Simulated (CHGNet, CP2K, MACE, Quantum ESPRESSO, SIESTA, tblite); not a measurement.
# Pressure against volume in I-4 (COD entry) Al2CdS4, size series (56 atoms), CHGNet r2SCAN

The cell holds 56 atoms: 16 Al, 8 Cd and 32 S. Cell: a = 11.128 Å, b = 11.128 Å, c = 10.320 Å, α = 90.0°, β = 90.0°, γ = 90.0°. It derives from Al2CdS4 (I-4 (measured, COD)), repeated 2×2×1. I-4 (COD entry) Al2CdS4 (cell 5.564, 5.564, 10.32, 90, 90, 90), 2 x 2 x 1 conventional cells; every coordinate displaced by a Gaussian of 0.08 Å. Then the atoms were relaxed with MACE MP-0b3 medium in the fixed cell.

Calculated with CHGNet r2SCAN: CHGNet r2SCAN, trained on r2SCAN plane-wave data, no dispersion term. The unchanged cell has V0 = 22.821 Å³ an atom and P0 = -0.541 GPa. It is scaled evenly, with fractional positions held.

| volume (Å³/atom) | pressure (GPa) |
| --- | --- |
| 21.451 | 3.237 |
| 22.136 | ? |
| 23.505 | -1.958 |
| 24.190 | -3.059 |

Task: Fit a second-order expansion in ln V to the rows given and interpolate to the withheld row.

Worked fit:

To second order in u = ln(V/V0), P = P0 − B u + ½ B B′ u², with B the bulk modulus at V0 and B′ its pressure derivative. So v = (P − P0)/u is a line in u, with intercept −B and slope ½ B B′.

```
         u   v (GPa)
-0.0618754  -61.0598
 0.0295588  -47.9417
 0.0582689  -43.2255
```

With n = 3: mean u = 0.00865077, mean v = -50.7423, Σ(u − ū)² = 0.0078730, Σ(u − ū)(v − v̄) = 1.1592. Slope b = 1.1592 / 0.0078730 = 147.23; intercept a = v̄ − b ū = -52.016.

So B = 52.0 GPa and B′ = 2b/B = 5.7. At the withheld volume u = -0.03046, v = a + b u = -56.50 GPa, and P = P0 + u v.

Prediction at 22.136: 1.180 GPa. The run gave 0.8904 GPa, so the fit is high by 0.29 GPa (33 % of the value).

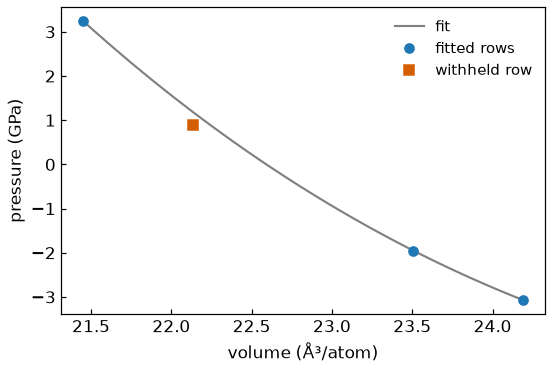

The fit, the rows that it rests on and the withheld row.

B′ = 5.7 rests on three points, and the miss at the fourth puts it in doubt. Among the rows given, the largest miss of the fit is at 24.190, by 0.012 GPa (0.20 % of the range of the table).

Limits: Static cells at zero temperature, with the cell shape held.

Measured cost of this study's runs, whether or not they are used above (Al2CdS4, 56 atoms), on shared hosts:

| program | run | hardware | runs | wall time |
| --- | --- | --- | --- | --- |
| MACE | relaxation | 4 threads of Arm Neoverse V2 | 1 | 20 s |

[Logs are printed without paths, hosts, clocks, repeated set-up lines and the standing remarks that a program may print on its own settings, such as how far it seeks lower states.]

[Hosts, paths, dates, database ids (printed as entryN), source tags and the programs' standing remarks are cut or masked in the printed files.]

[This study's Quantum ESPRESSO runs used version 7.5.]
